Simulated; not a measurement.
**SrTl: a strain scan**

Aim: for SrTl, strain the cell along the Voigt pattern (1, -1, 0, 0, 0, 0) and strain the cell along the Voigt pattern (0, 1, 0, 0, 0, 0).

Computed with an electronic-structure code (DFT PBE, scalar-relativistic, plane waves, PAW, unless a step's input says otherwise).

7 further runs of the same task are left out: 5 that didn't finish, 2 set aside as unsound or not needed.

### Step 1. The structure to begin with

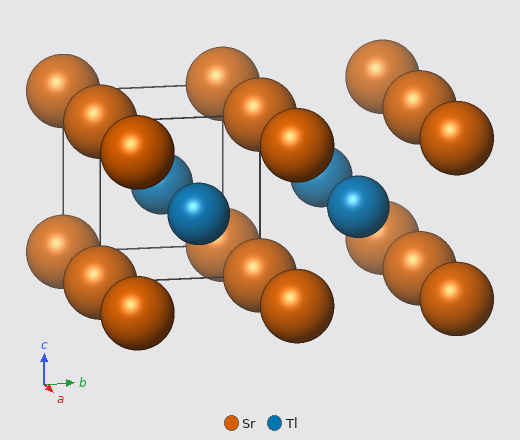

The starting structure, seen slightly off an axis (strontium orange, thallium blue). 2×2×1 cells are drawn. Atoms on the faces are drawn again on the opposite ones.

Coordinates:

```cif
data_structure
_symmetry_space_group_name_H-M 'Pm-3m'
_symmetry_Int_Tables_number 221
_cell_length_a 4.1119
_cell_length_b 4.1119
_cell_length_c 4.1119
_cell_angle_alpha 90.000
_cell_angle_beta 90.000
_cell_angle_gamma 90.000
_cell_volume 69.52
loop_
_atom_site_label
_atom_site_type_symbol
_atom_site_symmetry_multiplicity
_atom_site_Wyckoff_symbol
_atom_site_fract_x
_atom_site_fract_y
_atom_site_fract_z
_atom_site_occupancy
Sr1 Sr 1 a 0.00000 0.00000 0.00000 1
Tl1 Tl 1 b 0.50000 0.50000 0.50000 1
```

This cell was relaxed beforehand with the same method: volume 34.76 Å³/atom, gap on the mesh none (metal).

### Step 2. The reference cell

Reference values: F = -14989.2471 eV; pressure 0.00 GPa; largest force 0.000 eV/Å; gap on the mesh none (metal). It was computed beforehand with the settings of the runs below.

### Step 3. The scan: a strain scan

The cell is strained by ε times the Voigt pattern (1, -1, 0, 0, 0, 0) (xx, yy, zz, yz, xz, xy; engineering shear), with fractional coordinates fixed (clamped ions). The stress on the pattern is the sum of the stress components weighted by it, tension positive.

### Step 4. Point ε = -0.1500

File input.yaml:

```yaml
crystal:
  lattice:
    - [3.4951028736, 0.0, 0.0]
    - [0.0, 4.7286685938, 0.0]
    - [0.0, 0.0, 4.1118857337]
  atoms:
    - { symbol: Sr, position: [0.0, 0.0, 0.0] }
    - { symbol: Tl, position: [0.5, 0.5, 0.5] }
basis:
  ecutwfc: 420
kpoints:
  mp_grid: { grid: [14, 14, 14] }
hamiltonian:
  xc: pbe
scf:
  occupations: { method: gaussian, width: 0.15 }
output:
  forces: true
  stress: true
  eigenvalues: true
```

Command:

```bash
dft run input.yaml --threads 1 --pin off --max-ram 2560MiB --backend cpu --events-out ev --progress --plain --runs-dir out
```

The program printed, shortened:

```text
Warning: RAYON_NUM_THREADS=1 ignored (pool sized by the plan → 1); use --threads N
[...]
Pseudopotentials: kind: paw
Pseudopotential: Sr, paw, valence charge 10, recommended cutoff 420 eV (normal), Sr.paw
Pseudopotential: Tl, paw, valence charge 13, recommended cutoff 420 eV (normal), Tl.paw
Functional definition: PBE
[...]
Crystal: 2 atoms, lattice volume = 67.958 Å³
Basis set: ecut = 420 eV, 1305 PW (Γ), exchange–correlation on 48×64×60 points (8 copies of the dense FFT grid, shifted against one another)
Bands: 16, of which v1, the nominal top of the filled ones, is band 12 counted from 1 (11 counted from 0)
Symmetry: 8 space group operations
Space group: Pmmm (ITA 47), of the structure as read, at distance tolerance 4.1e-5 Å
[...]
SCF converged after 6 iterations
Free energy (F): -14989.022064 eV
[...]
E sigma→0 (E₀):  -14989.014249 eV
Entropy (-TS):   -0.015630 eV (-7.815 meV/atom)
Fermi energy:    8.635421 eV
[...]
--- Forces (eV/Å), atoms counted from 1 ---
  atom   1  Sr     0.00000000     0.00000000     0.00000000
  atom   2  Tl    -0.00000000     0.00000000     0.00000000
[...]
--- Stress (GPa, compression-positive) ---
        4.881002       0.000000       0.000000
        0.000000      -1.965443       0.000000
        0.000000       0.000000      -1.323041
  P = ⅓ Tr σ = 0.5308 GPa (5.308 kbar)
--- Band table (eV; the first three rows and the last of 512) ---
  k-point 0: bands = ["-27.3637", "-9.3524", "-9.2813", "-9.1472", "-2.8924", "-2.7037", "-2.6677", "-2.5650", "-2.5522", "0.8311", "9.0817", "9.5173", "9.7808", "11.2588", "12.8573", "12.8984"]
[...]
```

Wall time 27 s (1 thread of AMD EPYC 7R43 (Zen 3), shared host); peak memory 0.73 GiB.

### Step 5. At ε = 0.1125

Changes to input.yaml since step 4:

```diff
@@ -2,4 +2,4 @@
   lattice:
-    - [3.4951028736, 0.0, 0.0]
-    - [0.0, 4.7286685938, 0.0]
+    - [4.5744728787, 0.0, 0.0]
+    - [0.0, 3.6492985887, 0.0]
     - [0.0, 0.0, 4.1118857337]
```

Command:

```bash
dft run input.yaml --threads 1 --pin off --max-ram 2560MiB --backend cpu --events-out ev --progress --plain --runs-dir out
```

The program printed, shortened:

```text
Warning: RAYON_NUM_THREADS=1 ignored (pool sized by the plan → 1); use --threads N
[...]
[... 4 set-up lines as earlier in the session ...]
[...]
Crystal: 2 atoms, lattice volume = 68.642 Å³
[...]
  atom   2  Tl    -0.00000000     0.00000000     0.00000000
[...]
--- Stress (GPa, compression-positive) ---
       -1.682097       0.000000       0.000000
        0.000000       3.322062       0.000000
        0.000000       0.000000      -0.678164
  P = ⅓ Tr σ = 0.3206 GPa (3.206 kbar)
--- Band table (eV; the first three rows and the last of 512) ---
  k-point 0: bands = ["-27.4325", "-9.4202", "-9.3659", "-9.2857", "-2.9424", "-2.8252", "-2.7811", "-2.7163", "-2.6988", "0.7894", "9.2600", "9.7389", "9.8080", "11.2055", "12.7392", "12.9160"]
[...]
```

Wall time 29 s (1 thread of AMD EPYC 7R43 (Zen 3), shared host); peak memory 0.73 GiB.

### Step 6. ε = -0.0750

Changes to input.yaml since step 5:

```diff
@@ -2,4 +2,4 @@
   lattice:
-    - [4.5744728787, 0.0, 0.0]
-    - [0.0, 3.6492985887, 0.0]
+    - [3.8034943037, 0.0, 0.0]
+    - [0.0, 4.4202771637, 0.0]
     - [0.0, 0.0, 4.1118857337]
```

Command:

```bash
dft run input.yaml --threads 1 --pin off --max-ram 2560MiB --backend cpu --events-out ev --progress --plain --runs-dir out
```

The program printed, shortened:

```text
Warning: RAYON_NUM_THREADS=1 ignored (pool sized by the plan → 1); use --threads N
[...]
[... 4 set-up lines as earlier in the session ...]
[...]
Crystal: 2 atoms, lattice volume = 69.131 Å³
[...]
  atom   2  Tl     0.00000000    -0.00000000     0.00000000
[...]
--- Stress (GPa, compression-positive) ---
        1.878792       0.000000       0.000000
        0.000000      -1.118576       0.000000
        0.000000       0.000000      -0.329237
  P = ⅓ Tr σ = 0.1437 GPa (1.437 kbar)
--- Band table (eV; the first three rows and the last of 512) ---
  k-point 0: bands = ["-27.4821", "-9.4631", "-9.4276", "-9.3813", "-2.9855", "-2.9178", "-2.8620", "-2.8253", "-2.8095", "0.7580", "9.4432", "9.7069", "10.1691", "11.1657", "12.4971", "12.5448"]
[...]
```

Wall time 24 s (1 thread of AMD EPYC 7R43 (Zen 3), shared host); peak memory 0.73 GiB.

### Step 7. At ε = 0.0375

Changes to input.yaml since step 6:

```diff
@@ -2,4 +2,4 @@
   lattice:
-    - [3.8034943037, 0.0, 0.0]
-    - [0.0, 4.4202771637, 0.0]
+    - [4.2660814487, 0.0, 0.0]
+    - [0.0, 3.9576900187, 0.0]
     - [0.0, 0.0, 4.1118857337]
```

Command:

```bash
dft run input.yaml --threads 1 --pin off --max-ram 2560MiB --backend cpu --events-out ev --progress --plain --runs-dir out
```

The program printed, shortened:

```text
[...]
SCF converged after 6 iterations
Free energy (F): -14989.230611 eV
[...]
E sigma→0 (E₀):  -14989.224276 eV
Entropy (-TS):   -0.012670 eV (-6.335 meV/atom)
Fermi energy:    8.429317 eV
[...]
--- Forces (eV/Å), atoms counted from 1 ---
  atom   1  Sr     0.00000000     0.00000000     0.00000000
  atom   2  Tl     0.00000000     0.00000000     0.00000000
[...]
--- Stress (GPa, compression-positive) ---
       -0.835220       0.000000       0.000000
        0.000000       1.061449       0.000000
        0.000000       0.000000      -0.116015
  P = ⅓ Tr σ = 0.0367 GPa (0.367 kbar)
--- Band table (eV; the first three rows and the last of 512) ---
  k-point 0: bands = ["-27.5157", "-9.4841", "-9.4677", "-9.4480", "-3.0049", "-2.9799", "-2.9071", "-2.8892", "-2.8764", "0.7398", "9.5876", "9.6816", "10.6059", "11.1427", "11.7617", "12.3803"]
[...]
```

Wall time 24 s (1 thread of AMD EPYC 7R43 (Zen 3), shared host); peak memory 0.74 GiB.

### Step 8. Changed: xc_grid 3, xc revpbe, mixing.algorithm broyden, mixing.beta 0.5, ecutwfc left out

Changes to input.yaml since step 7:

```diff
@@ -9,3 +9,3 @@
 basis:
-  ecutwfc: 420
+  xc_grid: 3
 kpoints:
@@ -13,8 +13,9 @@
 hamiltonian:
-  xc: pbe
+  xc: revpbe
 scf:
   occupations: { method: gaussian, width: 0.15 }
+  mixing: { algorithm: broyden, beta: 0.5 }
 output:
   forces: true
+  eigenvalues: true
   stress: true
-  eigenvalues: true
```

Command:

```bash
dft run input.yaml --threads 1 --pin off --max-ram 2560MiB --backend cpu --events-out ev --progress --plain --runs-dir out
```

The program printed, shortened:

```text
Warning: RAYON_NUM_THREADS=1 ignored (pool sized by the plan → 1); use --threads N
[...]
[... 3 set-up lines as earlier in the session ...]
Functional definition: revPBE
[...]
Crystal: 2 atoms, lattice volume = 69.424 Å³
[...]
  atom   2  Tl     0.00000000     0.00000000     0.00000000
[...]
--- Stress (GPa, compression-positive) ---
        0.184491       0.000000       0.000000
        0.000000       2.086599       0.000000
        0.000000       0.000000       0.909023
  P = ⅓ Tr σ = 1.0600 GPa (10.600 kbar)
--- Band table (eV; the first three rows and the last of 512) ---
  k-point 0: bands = ["-27.4707", "-9.4390", "-9.4232", "-9.4044", "-2.9439", "-2.9189", "-2.8469", "-2.8292", "-2.8165", "0.8434", "9.6999", "9.7978", "10.7078", "11.2465", "11.8669", "12.5268"]
[...]
```

Run time: 32 s. Hardware: 1 thread of AMD EPYC 7R43 (Zen 3), shared host; peak memory 0.76 GiB.

```
    run     ending   energy change  pressure (GPa)  gap (eV)  force (eV/Å)  cycles  time
 step 7  converged               -             0.0      0.00          0.00       6  24 s
variant  converged  not comparable             1.1      0.00          0.00       7  32 s
```

Total energies don't compare across a change of functional; the pressure goes from 0.0 to 1.1 GPa. The numerical grids changed too.

### Step 9. ε = 0.1312

Changes to input.yaml since step 7:

```diff
@@ -2,4 +2,4 @@
   lattice:
-    - [4.2660814487, 0.0, 0.0]
-    - [0.0, 3.9576900187, 0.0]
+    - [4.651365142, 0.0, 0.0]
+    - [0.0, 3.5724063254, 0.0]
     - [0.0, 0.0, 4.1118857337]
```

Command:

```bash
dft run input.yaml --threads 1 --pin off --max-ram 2560MiB --backend cpu --events-out ev --progress --plain --runs-dir out
```

The program printed, shortened:

```text
Warning: RAYON_NUM_THREADS=1 ignored (pool sized by the plan → 1); use --threads N
[...]
[... 4 set-up lines as earlier in the session ...]
[...]
Crystal: 2 atoms, lattice volume = 68.325 Å³
[...]
  atom   2  Tl     0.00000000    -0.00000000     0.00000000
[...]
--- Stress (GPa, compression-positive) ---
       -1.905936       0.000000       0.000000
        0.000000       4.128670       0.000000
        0.000000       0.000000      -0.957765
  P = ⅓ Tr σ = 0.4217 GPa (4.217 kbar)
--- Band table (eV; the first three rows and the last of 512) ---
  k-point 0: bands = ["-27.4008", "-9.3897", "-9.3268", "-9.2230", "-2.9172", "-2.7682", "-2.7286", "-2.6462", "-2.6298", "0.8090", "9.1679", "9.6544", "9.7583", "11.2307", "12.8261", "12.8832"]
[...]
```

Wall time 23 s (1 thread of AMD EPYC 7R43 (Zen 3), shared host); peak memory 0.73 GiB.

### Step 10. ε = 0.0937

Changes to input.yaml since step 9:

```diff
@@ -2,4 +2,4 @@
   lattice:
-    - [4.651365142, 0.0, 0.0]
-    - [0.0, 3.5724063254, 0.0]
+    - [4.4971694269, 0.0, 0.0]
+    - [0.0, 3.7266020405, 0.0]
     - [0.0, 0.0, 4.1118857337]
```

Command:

```bash
dft run input.yaml --threads 1 --pin off --max-ram 2560MiB --backend cpu --events-out ev --progress --plain --runs-dir out
```

The program printed, shortened:

```text
[...]
SCF converged after 6 iterations
Free energy (F): -14989.162215 eV
[...]
E sigma→0 (E₀):  -14989.155325 eV
Entropy (-TS):   -0.013780 eV (-6.890 meV/atom)
Fermi energy:    8.506501 eV
[...]
--- Forces (eV/Å), atoms counted from 1 ---
  atom   1  Sr     0.00000000     0.00000000     0.00000000
  atom   2  Tl    -0.00000000     0.00000000     0.00000000
[...]
--- Stress (GPa, compression-positive) ---
       -1.395663       0.000000       0.000000
        0.000000       2.555868       0.000000
        0.000000       0.000000      -0.479011
  P = ⅓ Tr σ = 0.2271 GPa (2.271 kbar)
--- Band table (eV; the first three rows and the last of 512) ---
  k-point 0: bands = ["-27.4595", "-9.4446", "-9.3995", "-9.3378", "-2.9660", "-2.8753", "-2.8260", "-2.7763", "-2.7594", "0.7721", "9.3540", "9.7219", "9.9801", "11.1835", "12.6425", "12.9128"]
[...]
```

Run time: 23 s. Hardware: 1 thread of AMD EPYC 7R43 (Zen 3), shared host; peak memory 0.73 GiB.

### Step 11. The scan collected

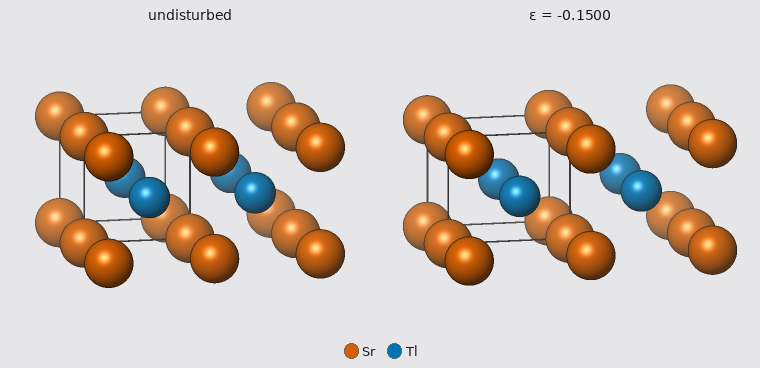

The undisturbed cell and the costliest point of the scan, at one scale, with neighbouring cells.

All points in order; energies are free energies above the reference cell:

```
      ε  ΔE (meV/atom)  stress on the pattern (GPa)  pressure (GPa)
-0.1500          112.5                        -6.85             0.5
-0.0750           28.1                        -3.00             0.1
 0.0000            0.0                         0.00             0.0
 0.0375            8.2                         1.90             0.0
 0.0937           42.4                         3.95             0.2
 0.1125           61.3                         5.00             0.3
 0.1312           84.7                         6.03             0.4
```

Not run, since symmetry makes them alike: 0.1500 repeats -0.1500, -0.1125 repeats 0.1125, 0.0750 repeats -0.0750, -0.0375 repeats 0.0375. Energy, pressure and gap are the same there.

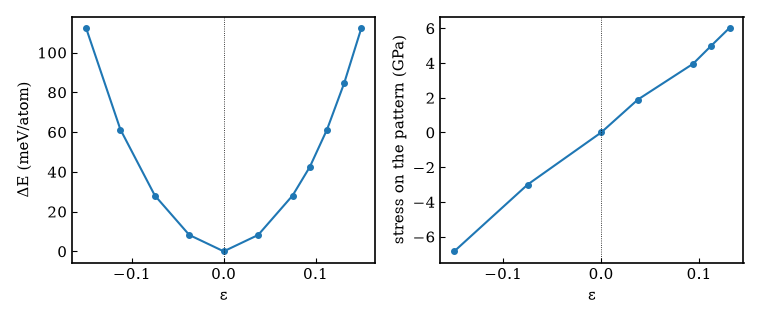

ΔE and stress on the pattern along the scan; points alike by symmetry are filled in.

### Step 12. Next: a strain scan

The cell is strained by ε times the Voigt pattern (0, 1, 0, 0, 0, 0) (xx, yy, zz, yz, xz, xy; engineering shear), with fractional coordinates fixed (clamped ions). The stress on the pattern is the sum of the stress components weighted by it, tension positive.

### Step 13. ε = -0.1000

Changes to input.yaml since step 10:

```diff
@@ -2,4 +2,4 @@
   lattice:
-    - [4.4971694269, 0.0, 0.0]
-    - [0.0, 3.7266020405, 0.0]
+    - [4.1118857337, 0.0, 0.0]
+    - [0.0, 3.7006971603, 0.0]
     - [0.0, 0.0, 4.1118857337]
```

Command:

```bash
dft run input.yaml --threads 1 --pin off --max-ram 2560MiB --backend cpu --events-out ev --progress --plain --runs-dir out
```

The program printed, shortened:

```text
Warning: RAYON_NUM_THREADS=1 ignored (pool sized by the plan → 1); use --threads N
[...]
[... 4 set-up lines as earlier in the session ...]
[...]
Crystal: 2 atoms, lattice volume = 62.570 Å³
[...]
  atom   2  Tl     0.00000000     0.00000000     0.00000000
[...]
--- Stress (GPa, compression-positive) ---
        2.411478       0.000000       0.000000
        0.000000       5.272408       0.000000
        0.000000       0.000000       2.411478
  P = ⅓ Tr σ = 3.3651 GPa (33.651 kbar)
--- Band table (eV; the first three rows and the last of 288) ---
  k-point 0: bands = ["-26.1228", "-8.0985", "-8.0985", "-8.0128", "-1.9707", "-1.8976", "-1.8130", "-1.7551", "-1.7551", "1.5377", "10.7405", "10.7529", "12.0572", "12.0572", "13.8870", "14.4610"]
[...]
```

Wall time 13 s (1 thread of AMD EPYC 7R43 (Zen 3), shared host); peak memory 0.55 GiB.

### Step 14. Variant: scf.algorithm density_mixing, mixing.algorithm msr1, mixing.beta 0.9

Changes to input.yaml since step 13:

```diff
@@ -16,5 +16,7 @@
   occupations: { method: gaussian, width: 0.15 }
+  algorithm: density_mixing
+  mixing: { algorithm: msr1, beta: 0.9 }
 output:
   forces: true
+  eigenvalues: true
   stress: true
-  eigenvalues: true
```

Command:

```bash
dft run input.yaml --threads 1 --pin off --max-ram 2560MiB --backend cpu --events-out ev --progress --plain --runs-dir out
```

The program printed, shortened:

```text
Warning: RAYON_NUM_THREADS=1 ignored (pool sized by the plan → 1); use --threads N
[...]
[... 4 set-up lines as earlier in the session ...]
[...]
Crystal: 2 atoms, lattice volume = 62.570 Å³
[...]
  atom   2  Tl     0.00000000     0.00000000     0.00000000
[...]
--- Stress (GPa, compression-positive) ---
        2.411327       0.000000       0.000000
        0.000000       5.272263       0.000000
        0.000000       0.000000       2.411327
  P = ⅓ Tr σ = 3.3650 GPa (33.650 kbar)
--- Band table (eV; the first three rows and the last of 288) ---
  k-point 0: bands = ["-26.1230", "-8.0986", "-8.0986", "-8.0130", "-1.9705", "-1.8974", "-1.8128", "-1.7549", "-1.7549", "1.5378", "10.7404", "10.7529", "12.0572", "12.0572", "13.8871", "14.4609"]
[...]
```

Run time: 13 s. Hardware: 1 thread of AMD EPYC 7R43 (Zen 3), shared host; peak memory 0.52 GiB.

```
    run     ending  energy change  pressure (GPa)  gap (eV)  force (eV/Å)  cycles  time
step 13  converged              0             3.4      0.00          0.00       6  13 s
variant  converged   0.0 meV/atom             3.4      0.00          0.00       6  13 s
```

Energy and cycle count are those of the reference, so the change (solver and mixing) left the result and the number of cycles as they were.

### Step 15. At ε = 0.0750

Changes to input.yaml since step 13:

```diff
@@ -3,3 +3,3 @@
     - [4.1118857337, 0.0, 0.0]
-    - [0.0, 3.7006971603, 0.0]
+    - [0.0, 4.4202771637, 0.0]
     - [0.0, 0.0, 4.1118857337]
```

Command:

```bash
dft run input.yaml --threads 1 --pin off --max-ram 2560MiB --backend cpu --events-out ev --progress --plain --runs-dir out
```

The program printed, shortened:

```text
[...]
SCF converged after 6 iterations
Free energy (F): -14989.202331 eV
[...]
E sigma→0 (E₀):  -14989.195613 eV
Entropy (-TS):   -0.013437 eV (-6.719 meV/atom)
Fermi energy:    7.646921 eV
[...]
--- Forces (eV/Å), atoms counted from 1 ---
  atom   1  Sr     0.00000000     0.00000000    -0.00000000
  atom   2  Tl     0.00000000     0.00000000     0.00000000
[...]
--- Stress (GPa, compression-positive) ---
       -1.074915       0.000000       0.000000
        0.000000      -2.427428       0.000000
        0.000000       0.000000      -1.074915
  P = ⅓ Tr σ = -1.5258 GPa (-15.258 kbar)
--- Band table (eV; the first three rows and the last of 288) ---
  k-point 0: bands = ["-28.4551", "-10.4176", "-10.3931", "-10.3931", "-3.7074", "-3.6864", "-3.6263", "-3.6263", "-3.6051", "0.2185", "8.7774", "8.9436", "9.5450", "10.5660", "10.5660", "11.0227"]
[...]
```

Wall time 15 s (1 thread of AMD EPYC 7R43 (Zen 3), shared host); peak memory 0.59 GiB.

### Step 16. ε = -0.0500

Changes to input.yaml since step 15:

```diff
@@ -3,3 +3,3 @@
     - [4.1118857337, 0.0, 0.0]
-    - [0.0, 4.4202771637, 0.0]
+    - [0.0, 3.906291447, 0.0]
     - [0.0, 0.0, 4.1118857337]
```

Command:

```bash
dft run input.yaml --threads 1 --pin off --max-ram 2560MiB --backend cpu --events-out ev --progress --plain --runs-dir out
```

The program printed, shortened:

```text
Warning: RAYON_NUM_THREADS=1 ignored (pool sized by the plan → 1); use --threads N
[...]
[... 4 set-up lines as earlier in the session ...]
[...]
Crystal: 2 atoms, lattice volume = 66.046 Å³
[...]
  atom   2  Tl     0.00000000     0.00000000     0.00000000
[...]
--- Stress (GPa, compression-positive) ---
        0.948536       0.000000       0.000000
        0.000000       2.502742       0.000000
        0.000000       0.000000       0.948536
  P = ⅓ Tr σ = 1.4666 GPa (14.666 kbar)
--- Band table (eV; the first three rows and the last of 288) ---
  k-point 0: bands = ["-26.8490", "-8.8137", "-8.8137", "-8.7827", "-2.5050", "-2.4816", "-2.3909", "-2.3649", "-2.3649", "1.1171", "10.1802", "10.2050", "11.5689", "11.5689", "12.4061", "13.3665"]
[...]
```

Wall time 17 s (1 thread of AMD EPYC 7R43 (Zen 3), shared host); peak memory 0.57 GiB.

### Step 17. A run with other settings

Changes to input.yaml since step 16:

```diff
@@ -9,3 +9,3 @@
 basis:
-  ecutwfc: 420
+  ecutwfc: "120 eV"
 kpoints:
@@ -16,5 +16,6 @@
   occupations: { method: gaussian, width: 0.15 }
+  max_iter: 80
 output:
   forces: true
+  eigenvalues: true
   stress: true
-  eigenvalues: true
```

Command:

```bash
dft run input.yaml --threads 1 --pin off --max-ram 2560MiB --backend cpu --events-out ev --progress --plain --runs-dir out
```

The program printed, shortened:

```text
Warning: basis.ecutwfc = 120 eV is below the records' recommended 420 eV, and the density's cutoff is lower with it unless basis.ecutrho_ratio is high enough to keep the records' density cutoff: compare with a run at a higher cutoff
Warning: RAYON_NUM_THREADS=1 ignored (pool sized by the plan → 1); use --threads N
[...]
[... 4 set-up lines as earlier in the session ...]
[...]
Fermi energy:    9.869660 eV
[...]
--- Forces (eV/Å), atoms counted from 1 ---
  atom   1  Sr    -0.00000000     0.00000000     0.00000000
  atom   2  Tl    -0.00000000     0.00000000    -0.00000000
[...]
--- Stress (GPa, compression-positive) ---
        1.330016       0.000000       0.000000
        0.000000      -0.379846       0.000000
        0.000000       0.000000       1.330016
  P = ⅓ Tr σ = 0.7601 GPa (7.601 kbar)
--- Band table (eV; the first three rows and the last of 288) ---
  k-point 0: bands = ["-28.2952", "-8.8191", "-8.8191", "-8.7493", "-5.3641", "-5.3503", "-4.8134", "-4.4397", "-4.4397", "-0.3698", "11.1126", "11.2658", "12.0415", "12.3924", "12.3924", "13.3592"]
[...]
```

Wall time 4 s (1 thread of AMD EPYC 7R43 (Zen 3), shared host); peak memory 0.38 GiB.

### Step 18. A look at that input

The program finished normally, with warnings (cutoff below recommended). Its log warns: «basis.ecutwfc = 120 eV is below the records' recommended 420 eV ...»

In the input, basis.ecutwfc is 120 eV. With so few plane waves the basis is incomplete by a wide margin. The potentials' recommended cutoff is 420 eV.

The way back: set basis.ecutwfc to 420.

```
    run     ending   energy change  pressure (GPa)  gap (eV)  force (eV/Å)  cycles  time
step 16  converged               0             1.5      0.00          0.00       6  17 s
altered  converged  +32.30 eV/atom             0.8      0.00          0.00       9   4 s
```

Changing the cutoff moves the energy by +32.30 eV/atom, and the pressure goes from 1.5 to 0.8 GPa. The lower cutoff gives the higher energy: the smaller basis describes the state less well. The log warns that the cutoff is under what these potentials recommend, so the shift is basis error. Cost: 9 SCF cycles against 6, 4 s against 17 s.

[end of part 1 of 2]
